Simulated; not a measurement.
**Single-point calculation of W2Si4B**

The run: single-point calculation of W2Si4B (slab, 7 atoms in the cell). Method and program: DFT, PBEsol, plane waves, PAW, no spin polarisation.

The structure derives from an entry of the Crystallography Open Database. Figures and captions count atoms from 1; the log counts them from 0 in places.

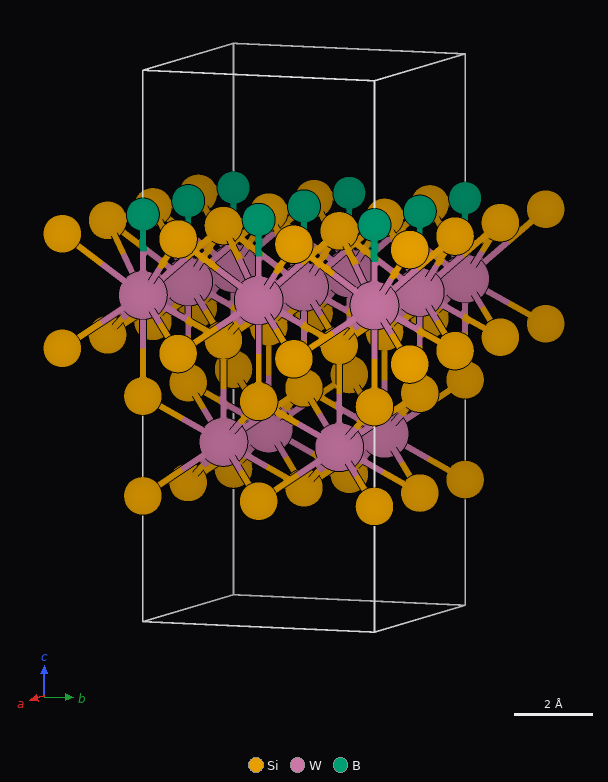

The input geometry (ball-and-stick view of the 2 × 2 repeat of the cell, with the vacuum cut short, seen slightly off an axis; bonded neighbours outside the cell are drawn too).

### Summary

```csv
quantity,value
outcome,converged
electrons treated,47
free energy,−23149.4064 eV
Fermi energy,2.089 eV
gap on the k-point mesh,none (metallic)
largest force (length of the vector),0.603 eV/Å
hardware,"1 thread of AMD EPYC (Zen 3), 32 GiB of memory available, shared host"
wall time,14 s
peak memory,0.59 GiB
```

### Notes

Settings chosen away from the usual ones: basis.ecutrho_ratio set to 6; accuracy set to high; basis.ecutwfc removed. Spin–orbit coupling is left out, which matters for W.

### Input file
```yaml
crystal:
  lattice:
    - [3.2024995627, 0.0, 0.0]
    - [0.0, 3.2024995627, 0.0]
    - [0.0, 0.0, 25.4948902235]
  atoms:
    - { symbol: Si, position: [0.0, 0.0, 0.3334001412] }
    - { symbol: W, position: [0.5, 0.5, 0.3841362679] }
    - { symbol: Si, position: [0.0, 0.0, 0.4348723945] }
    - { symbol: Si, position: [0.5, 0.5, 0.487703858] }
    - { symbol: W, position: [0.0, 0.0, 0.5376376186] }
    - { symbol: Si, position: [0.5, 0.5, 0.6041714266] }
    - { symbol: B, position: [0.0, 0.0, 0.6195970046] }
basis:
  ecutrho_ratio: 6
kpoints:
  mp_grid: { grid: [9, 9, 1] }
hamiltonian:
  xc: pbesol
scf:
  occupations: { method: gaussian, width: 0.1 }
output:
  forces: true
  eigenvalues: true
efield:
  axis: 3
  dipole_correction: true
  ramp_width: 0.04
accuracy: high
```

Run as:
```bash
dft run input.yaml --threads 1 --pin off --max-ram 2560MiB --backend cpu --events-out ev --progress --plain --runs-dir out
```

### What the program printed
```
Engine: dft, x86_64-unknown-linux-gnu
Pseudopotentials: kind: paw
Pseudopotential: Si, paw, valence charge 4, recommended cutoff 420 eV (normal), Si.paw
Pseudopotential: W, paw, valence charge 14, recommended cutoff 420 eV (normal), W.paw
Pseudopotential: B, paw, valence charge 3, recommended cutoff 420 eV (normal), B.paw
Functional definition: PBEsol
  exchange = pbesol_x
  correlation = pbesol_c
Crystal: 7 atoms, lattice volume = 261.476 Å³
Basis set: ecut = 420 eV, 5133 PW (Γ), exchange–correlation on 64×64×480 points (8 copies of the dense FFT grid, shifted against one another)
Bands: 31, of which v1, the nominal top of the filled ones, is band 24 counted from 1 (23 counted from 0)
Symmetry: 8 space group operations
Space group: P4mm (ITA 99), of the structure as read, at distance tolerance 6.4e-5 Å
k-points: 15 of 81
Non-local potential: Si, projectors of the file, l = 0: 2, l = 1: 2, l = 2: 2
Non-local potential: W, projectors of the file, l = 0: 3, l = 1: 2, l = 2: 2, l = 3: 1
Non-local potential: B, projectors of the file, l = 0: 2, l = 1: 2, l = 2: 1
PAW form: soft (Blöchl's): semilocal exchange-correlation on the pseudo side does not see the compensation charge
PAW frozen core: Si, regenerated for the run's functional, and the local potential with it (the file was generated under x = pbe(κ = 0.804, μ = 0.2195149727645171), c = pbe(β = 0.06672455060314922))
PAW frozen core: W, regenerated for the run's functional, and the local potential with it (the file was generated under x = pbe(κ = 0.804, μ = 0.2195149727645171), c = pbe(β = 0.06672455060314922))
PAW frozen core: B, regenerated for the run's functional, and the local potential with it (the file was generated under x = pbe(κ = 0.804, μ = 0.2195149727645171), c = pbe(β = 0.06672455060314922))
PAW one-centre angular grid: Si, 110 points (default); XC on 64 Gauss nodes
PAW one-centre angular grid: W, 590 points (default); XC on 64 Gauss nodes
PAW one-centre angular grid: B, 110 points (default); XC on 64 Gauss nodes
Initial density: superposition of atomic densities (neutral atoms: chi_scale 0, normalization atom), corrected by the library's trained network
Initial wavefunctions: pseudopotential atomic-orbital guess
Functional: x = pbesol(κ = 0.804, μ = 0.12345679012345678), c = pbesol(β = 0.046)
SCF iter   1: F=—  HF=-23149.426003 eV  |F-HF|=—  |Δ(HF+E_count)|=         —  Δρ=5.76e-3  dr2=4.42e-1  ethr=1.77e-3  p=-0.032 e·Å  D=-2.22e-2 V/Å  ΔV_dip=0.56 eV  dr2_dipole=7.89e-2  V_vac-E_F(+/−)=5.48/4.91 eV  ⟨swp⟩=11.2  Hψ=3051  notcnv=0
efield: sawtooth ramp at fractional position 0.9565 (placed from the atoms, in the widest stretch of the axis that holds none; the zero of the levels goes with the place), width 0.0400; the density the first Hamiltonian is built on has a dipole p = -0.032 e·Å; the dipole correction subtracts the counter field D = -2.22e-2 V/Å, which shifts the + side's vacuum level by +0.56 eV against the − side's; the planar-averaged density in the ramp window peaks in size at 1.2e-5 e/Å³
preconditioner: auto → LDOS  [metal: Δε(μ)=0.021 eV  Ē_g=6.902 eV  σ=0.100 eV  W_gap=0.12  n_scr=36 (ndim 8)  ℏωp=12.8 eV  f_vac=0.568  D(μ)=6.87/eV (n_scr^D=44)  β→1.0]
SCF iter   2: F=—  HF=-23149.410674 eV  |F-HF|=—  |Δ(HF+E_count)|=   1.53e-2  Δρ=2.62e-3  dr2=7.66e-2  ethr=9.40e-4  p=-0.055 e·Å  D=-3.83e-2 V/Å  ΔV_dip=0.98 eV  dr2_dipole=1.63e-2  V_vac-E_F(+/−)=5.50/4.52 eV  ⟨swp⟩=2.0  Hψ=656  notcnv=0  defer=33
SCF iter   3: F=—  HF=-23149.408034 eV  |F-HF|=—  |Δ(HF+E_count)|=   2.64e-3  Δρ=1.36e-3  dr2=2.07e-2  ethr=1.63e-4  p=-0.062 e·Å  D=-4.29e-2 V/Å  ΔV_dip=1.09 eV  dr2_dipole=4.85e-3  V_vac-E_F(+/−)=5.57/4.48 eV  ⟨swp⟩=2.3  Hψ=731  notcnv=0  defer=33
SCF iter   4: F=—  HF=-23149.406572 eV  |F-HF|=—  |Δ(HF+E_count)|=   1.46e-3  Δρ=5.47e-4  dr2=3.49e-3  ethr=4.41e-5  p=-0.066 e·Å  D=-4.58e-2 V/Å  ΔV_dip=1.17 eV  dr2_dipole=6.71e-4  V_vac-E_F(+/−)=5.59/4.42 eV  ⟨swp⟩=2.2  Hψ=668  notcnv=0  defer=33
SCF iter   5: F=—  HF=-23149.406408 eV  |F-HF|=—  |Δ(HF+E_count)|=   1.64e-4  Δρ=2.14e-4  dr2=4.57e-4  ethr=7.42e-6  p=-0.067 e·Å  D=-4.64e-2 V/Å  ΔV_dip=1.18 eV  dr2_dipole=9.44e-5  V_vac-E_F(+/−)=5.61/4.43 eV  ⟨swp⟩=2.5  Hψ=693  notcnv=0  defer=33
SCF iter   6: F=—  HF=-23149.406377 eV  |F-HF|=—  |Δ(HF+E_count)|=   3.10e-5  Δρ=9.50e-5  dr2=1.01e-4  ethr=9.73e-7  p=-0.067 e·Å  D=-4.64e-2 V/Å  ΔV_dip=1.18 eV  dr2_dipole=2.29e-6  V_vac-E_F(+/−)=5.61/4.43 eV  ⟨swp⟩=2.4  Hψ=642  notcnv=0  defer=33
SCF iter   7: F=—  HF=-23149.406370 eV  |F-HF|=—  |Δ(HF+E_count)|=   6.98e-6  Δρ=3.83e-5  dr2=1.47e-5  ethr=2.14e-7  p=-0.067 e·Å  D=-4.62e-2 V/Å  ΔV_dip=1.18 eV  dr2_dipole=1.11e-7  V_vac-E_F(+/−)=5.61/4.43 eV  ⟨swp⟩=2.3  Hψ=597  notcnv=0  defer=33
SCF iter   8: F=—  HF=-23149.406410 eV  |F-HF|=—  |Δ(HF+E_count)|=   4.08e-5  Δρ=1.00e-5  dr2=1.13e-6  ethr=3.13e-8  p=-0.067 e·Å  D=-4.62e-2 V/Å  ΔV_dip=1.18 eV  dr2_dipole=1.76e-7  V_vac-E_F(+/−)=5.61/4.43 eV  ⟨swp⟩=2.3  Hψ=692  notcnv=0  defer=26
SCF iter   9: F=—  HF=-23149.406411 eV  |F-HF|=—  |Δ(HF+E_count)|=   3.49e-7  Δρ=4.38e-6  dr2=1.21e-7  ethr=2.41e-9  p=-0.067 e·Å  D=-4.62e-2 V/Å  ΔV_dip=1.18 eV  dr2_dipole=9.81e-11  V_vac-E_F(+/−)=5.61/4.43 eV  ⟨swp⟩=2.2  Hψ=695  notcnv=0  defer=26
SCF iter  10: F=-23149.406411 eV  HF=-23149.406411 eV  |F-HF|=1.53e-8  |Δ(HF+E_count)|=   2.49e-8  Δρ=1.91e-6  dr2=2.61e-8  ethr=2.13e-10  p=-0.067 e·Å  D=-4.61e-2 V/Å  ΔV_dip=1.18 eV  dr2_dipole=6.58e-10  V_vac-E_F(+/−)=5.61/4.43 eV  ⟨swp⟩=19.4  Hψ=2673  notcnv=0
SCF 1 converged in 10 iterations: F = -23149.406411 eV  dr2 = 2.61e-8
  greatest PAW one-centre occupation: 1.000 electrons in one spin orbital (limit 2), on the W atom at site 4 (counted from 0), in its partial waves of l = 0
```

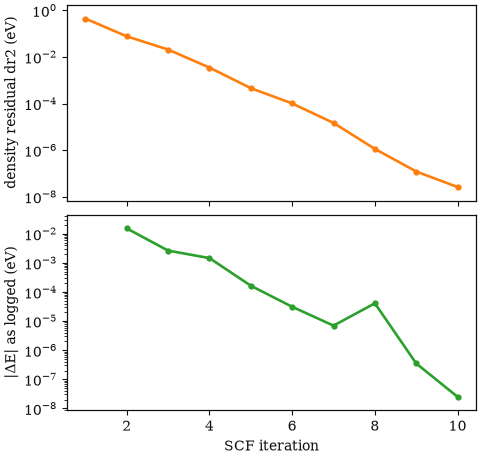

Convergence of the self-consistent field: density residual dr2 and size of the energy change against the SCF iteration. The residual falls at every step.

```
SCF converged after 10 iterations
Free energy (F): -23149.406411 eV
Harris-Foulkes:  -23149.406411 eV  (|F-HF|=1.53e-8)
Internal energy: -23149.368581 eV  (E = F + TS)
E sigma→0 (E₀):  -23149.387496 eV
Entropy (-TS):   -0.037830 eV (-5.404 meV/atom)
Fermi energy:    2.088604 eV
Dipole field:    D = -0.046096 V/Å  (p = -0.066609 e·Å, saw-weighted, corrected)
Work function:   Φ+ = 5.6087 eV   Φ− = 4.4335 eV
Levels:          The Fermi level and band energies are counted from a zero that moves with the ramp; work functions are not
--- Per-component energies (eV) ---
  E_band       = -795.827202
  E_kinetic    = 1113.625047
  E_local      = -40120.234002  (includes V_loc(G=0)·N_el)
  E_nonlocal   = 120.831821
  E_hartree    = 19530.908372
  E_xc         = -782.584677
  E_vxc        = -704.597480  (∫ρ·V_xc dr)
  E_paw        = -18942.900508  (= ΣΔE_a)
  E_vpaw       = -267.026090  (= ΣTr[D̂ρ^β])
  E_aug_tail   = -0.000030  (compensation charges beyond the density's cutoff)
  E_efield     = 0.001535  (sawtooth field / dipole correction)
  E_vefield    = -0.221648  (∫n·V_field dr)
  E_ewald      = 15930.399324
  E_core_change = 0.584538  (= ΣΔE_core)
  E_smearing   = -0.037830  (= −TS)
  E_closure    = -0.000000  (closes the sum)
  Σ components = -23149.406411   (vs F -23149.406411, Δ=0.00e0)
--- Forces (eV/Å), atoms counted from 1 ---
  atom   1  Si    -0.00000000     0.00000000     0.56981393
  atom   2  W     -0.00000000     0.00000000     0.02314011
  atom   3  Si     0.00000000     0.00000000    -0.60318377
  atom   4  Si    -0.00000000     0.00000000     0.00593343
  atom   5  W      0.00000000     0.00000000     0.00435385
  atom   6  Si    -0.00000000     0.00000000     0.00305612
  atom   7  B      0.00000000     0.00000000    -0.00303027
  max |Σ_I F_I| component: 8.34e-5 eV/Å
--- Band table (eV; the first three rows and the last of 15) ---
  k-point 0: bands = ["-71.6485", "-71.5344", "-36.0050", "-35.8658", "-35.8658", "-35.8326", "-35.7785", "-35.7785", "-11.1356", "-9.7041", "-8.2451", "-5.5233", "-3.5125", "-1.3450", "-0.9836", "-0.7527", "-0.3147", "-0.3147", "-0.1494", "0.7269", "0.7269", "2.3537", "2.3537", "2.8669", "3.0293", "3.3127", "4.2883", "4.2883", "4.6737", "5.7324", "6.1544"]
  k-point 1: bands = ["-71.6476", "-71.5335", "-36.0021", "-35.8911", "-35.8635", "-35.8296", "-35.8053", "-35.7760", "-10.9429", "-9.5229", "-8.0839", "-5.3922", "-3.4022", "-1.6789", "-1.1783", "-0.9964", "-0.7452", "-0.2048", "0.0004", "0.4416", "0.7939", "1.9178", "2.1287", "2.3541", "2.9137", "3.4278", "3.9242", "4.9257", "5.0652", "6.0022", "6.0901"]
  k-point 2: bands = ["-71.6453", "-71.5312", "-35.9948", "-35.9546", "-35.8724", "-35.8577", "-35.8221", "-35.7697", "-10.3793", "-9.0027", "-7.6114", "-5.1110", "-3.3633", "-2.9141", "-2.2607", "-1.3600", "-0.5127", "-0.0025", "0.0723", "0.1463", "0.8180", "1.0858", "1.7578", "1.9968", "2.6581", "3.7397", "3.8898", "4.7210", "5.3530", "5.9550", "6.2798"]
  k-point 14: bands = ["-71.6337", "-71.5192", "-36.0458", "-36.0452", "-35.9662", "-35.9654", "-35.9591", "-35.7855", "-7.0491", "-6.2631", "-4.9284", "-4.7208", "-4.3343", "-3.3988", "-3.1471", "-2.8476", "-2.2292", "-1.6791", "-1.6146", "-0.6191", "-0.1362", "-0.0397", "0.4697", "2.5795", "2.8166", "3.4981", "3.5898", "4.9851", "5.0566", "5.3947", "5.5700"]
```

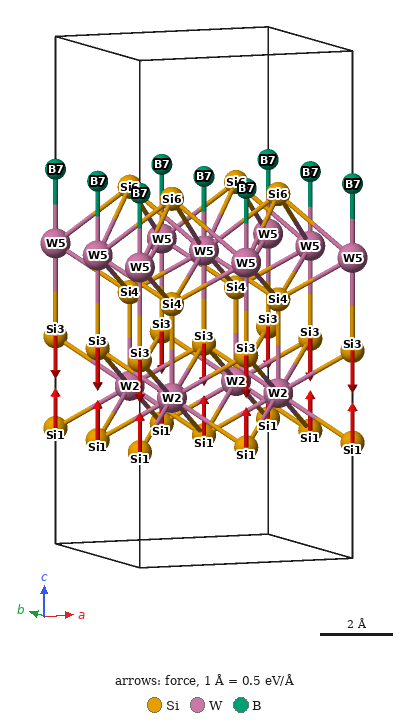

Forces on the atoms as red arrows (ball-and-stick view of the 2 × 2 repeat of the cell, with the vacuum cut short, seen slightly off an axis; atoms are numbered from 1 in the order of the input); the smallest are left out. The largest act on Si3 (0.60 eV/Å); Si1 (0.57 eV/Å). The geometry is not a stationary point of this energy.
